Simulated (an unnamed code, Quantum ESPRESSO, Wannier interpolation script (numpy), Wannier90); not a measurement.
# Do two codes agree on the Hall response of MgRh?, part 2 of 2

The same cell of MgRh goes through two programs. Which numbers are robust?

unnamed code, and Quantum ESPRESSO with Wannier90; PBE, plane waves, spinors with spin–orbit coupling; Wannier interpolation.

So far. Step 4 (Interpolation on dense meshes): On the meshes from coarse to fine the spin Hall component z:xy at 100 K reads 126, 128 and 128 (hbar/e) S/cm. The last step changes it by under 1 %, so at the Fermi energy the sum has settled for this model. Step 5 (Self-consistent run, Quantum ESPRESSO): The run, held to time reversal, converged; its Fermi energy lies at 14.15 eV on this program's zero.

### Step 9. Interpolation on dense meshes

Level of this step: Wannier interpolation of PBE plane-wave DFT on spinors with spin-orbit coupling, PseudoDojo norm-conserving fully relativistic potentials; rigid bands, intrinsic parts (Wannier interpolation script (numpy)).

The same sums are made on Wannier90's model.

A script takes Wannier90's subspace and gauge as they are, with no iterations of its own, and reads the exact spin matrices. Pairs of states closer than 0.02 eV are damped in the spin and orbital sums (the key broadening serves the optics alone). Meshes are rounded to multiples of the Wannier mesh, and the results are averaged over the point group, which imposes its zeros and equalities. 

Input file berry.in:

```
seed = w
model = wannier90
reduce_mesh = true
fermi_energy = 14.15057
temperature = 100
threads = 2
electrons = 11
meshes = 30 30 30  70 70 70  100 100 100
outer_window = 6.83 49.46
frozen_window = 6.83 17.15
broadening = 0.1
```

Launch:

```
$ python berry.py berry.in
```

Log:

```text
Wannier interpolation of Berry-phase quantities

 bands 54, functions 26, k-points 125 (5 5 5), neighbours 6
 states in the outer window: 44 to 52; frozen: 12 to 14
 subspace: Omega_I = 24.2057 A^2 [...]; least singular value of the projections 2.06e-01; [...]; share on the trial orbitals 0.9869
 total spread 30.9210 A^2
   n      centre (A)                     spread (A^2)
   1    0.2489    0.4883    0.2578     1.4449
   2   -0.2272    0.3080    0.4695     1.4449
   3    0.1046    0.0104   -0.5945     1.4530
   4   -0.2009    0.2271   -0.5235     1.4468
   5   -0.5972    0.0088    0.0876     1.4533
   6    0.6022    0.0342    0.0110     1.4539
[...]
sums are averaged over 96 operations of the point group (48 with time reversal)
 Fermi level of the model for 11 electrons at 100 K: 13.9768 eV (-174 meV from the typed one)
 model ready after 13 s

 anomalous Hall conductivity at the Fermi level (S/cm)
   mesh            T = 0: yz          zx          xy    |  T: yz          zx          xy       seconds   points summed
   30   30   30          0.0         0.0         0.0  |         0.0         0.0         0.0      30.8     27000
   70   70   70          0.0         0.0         0.0  |         0.0         0.0         0.0      17.2     15000
  100  100  100          0.0         0.0         0.0  |         0.0         0.0         0.0      40.4     35750
 mesh 30 30 30: spin Hall z:xy x:yz y:zx     121.2     121.2     121.2; orbital    -683.6    -683.6    -683.6; Nernst   0.000   0.000   0.000
 mesh 70 70 70: spin Hall z:xy x:yz y:zx     118.8     118.8     118.8; orbital    -677.8    -677.8    -677.8; Nernst   0.000   0.000   0.000
 mesh 100 100 100: spin Hall z:xy x:yz y:zx     119.5     119.5     119.5; orbital    -678.7    -678.7    -678.7; Nernst   0.000   0.000   0.000
 largest part removed by the averaging on the shifted mesh 30 30 30 (noise of model and mesh): ahc 1, shc 11, ohc 18

 at the Fermi level, T = 100 K: states below 11.000, density of states 1.012 /eV a cell
[...]
plasma energies xx yy zz (eV):    6.793    6.793    6.793
[...]
spin Hall conductivity ((hbar/e) S/cm); rows current, columns field
   x         0.0        0.0        0.0
             0.0        0.0      119.5
             0.0     -119.5        0.0
   y         0.0        0.0     -119.5
             0.0        0.0        0.0
           119.5        0.0        0.0
   z         0.0      119.5        0.0
          -119.5        0.0        0.0
             0.0        0.0        0.0
 orbital (atom-centred) Hall conductivity ((hbar/e) S/cm); rows current, columns field
   x         0.0        0.0        0.0
             0.0        0.0     -678.7
             0.0      678.7        0.0
   y         0.0        0.0      678.7
             0.0        0.0        0.0
          -678.7        0.0        0.0
   z         0.0     -678.7        0.0
           678.7        0.0        0.0
             0.0        0.0        0.0
[...]
done after 102 s
```

The job ended after 1.7 min (2 threads of Arm Neoverse N1, shared host; peak memory 0.4 GiB).

Counting electrons on the dense mesh moves the Fermi energy by -174 meV from the typed one; the mesh and smearing of the self-consistent run and the miss of the model all enter. All sums of the script use the moved value.

The model follows the run's bands within 1.5 eV of the Fermi energy to 21 meV r.m.s. and 106 meV at worst, inside the 50 and 400 meV that were set as limits.

On the meshes from coarse to fine the spin Hall component z:xy at 100 K reads 121, 119 and 120 (hbar/e) S/cm. The last step changes it by under 1 %, so at the Fermi energy the sum has settled for this model.

### Step 10. Side by side

Potentials: PAW in the unnamed code, norm-conserving in Quantum ESPRESSO. Cutoffs 420 and 1020.4 eV, self-consistent meshes 7×7×7 and 7×7×7, smearing 0.05 and 0.05 eV.

| quantity | unnamed code | Quantum ESPRESSO |
| --- | --- | --- |
| spin Hall conductivity ((hbar/e) S/cm) | 128 | 120 |
| miss along the path near the Fermi energy, r.m.s. (eV) | 0.01601 | 0.0211 |

The runs together, line z:xy. Spin Hall conductivity, z:xy against shift of the Fermi energy, zero at the neutral filling; values in (hbar/e) S/cm:

| shift of the Fermi energy (eV) | unnamed code | Quantum ESPRESSO |
| --- | --- | --- |
| -1.4 | -318 | -318 |
| -1.2 | 139 | 57.6 |
| -1.0 | 960 | 887 |
| -0.8 | 690 | 813 |
| -0.6 | 294 | 308 |
| -0.4 | 362 | 347 |
| -0.2 | 188 | 185 |
| 0.0 | 128 | 119 |
| 0.2 | 105 | 92.9 |
| 0.4 | 92.2 | 70.2 |
| 0.6 | 101 | 41.9 |
| 0.8 | 78.3 | 30.6 |
| 1.0 | -8.8 | 12.9 |
| 1.2 | -8.50 | -1.70 |
| 1.4 | -9.50 | -13.9 |

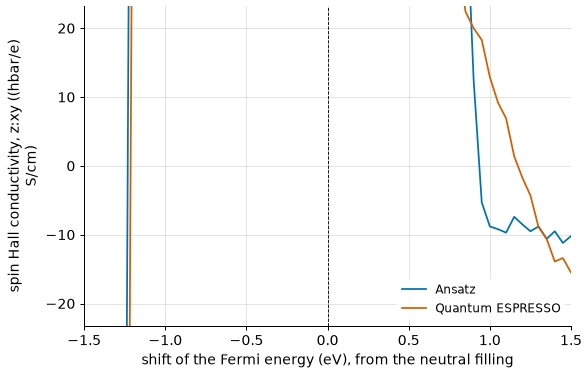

Spin Hall conductivity, z:xy, plotted against shift of the Fermi energy. Below 1 eV the curve runs off the scale.

### Step 11. Size in conductance quanta

The volume an atom is 14.88 Å³, and its cube root, d = 2.46 Å, serves as a length scale. One conductance quantum over that length gives (e²/h)/d = 3.874×10⁻⁵ S / 2.46×10⁻⁸ cm = 1575 S/cm. The computed 120 (ħ/e) × S/cm is 0.08 of that. For a sample with a resistivity of 50 μΩ cm (σ = 2×10⁴ S/cm, a value assumed for the example) the spin Hall angle, θ = (2e/ħ) σ_s/σ, would be 2 × 120/20000 = 1.2 %; authors who leave out the factor 2 quote half of that.

### Step 12. Outcome

* spin Hall conductivity, the unnamed code: 128 (hbar/e) S/cm
* spin Hall conductivity, Quantum ESPRESSO: 120 (hbar/e) S/cm

What this shows: The spin Hall conductivities, 128 and 120, differ by 6.2 % of the larger. Over the scan the two curves (z:xy) lie furthest apart at a shift of -0.80 eV (690 against 813), which is 11 % of the larger curve's peak. Both models are summed by one script on like meshes, so this tests the states and the Wannier functions, not the sum. The spin operators differ too: projected for the unnamed code, exact for Quantum ESPRESSO. postw90, at 0 K, on coarse meshes and at the typed Fermi energy (+174 meV from the one used above), gives a spin Hall component z:xy of 86.3 on 20×20×20; sums at 0 K on such meshes scatter, so these are rough checks. The orbital Hall values in the logs, 156 and -679, rest on different operators (the key l_leaves_out is set in one alone) and can't be compared. Only the intrinsic part is computed; wherever there are carriers, scattering adds side-jump and skew parts of either sign.

[Logs and program files are shortened in this print: banners, set-up blocks, solver, clock and traceback lines can be left out without a mark of their own.]

[Logs are printed without paths, hosts, clocks, repeated set-up lines and the standing remarks that a program may print on its own settings, such as how far it seeks lower states.]

[Hosts, paths, dates, database ids (printed as entryN), source tags and the programs' standing remarks are cut or masked in the printed files.]

[Where a cell is said to come from a database of computed structures, the database is the Materials Project.]

[Lattice constants of own cells that a recipe calls measured were typed without a cited source.]

[This study's Quantum ESPRESSO runs used version 7.5.]
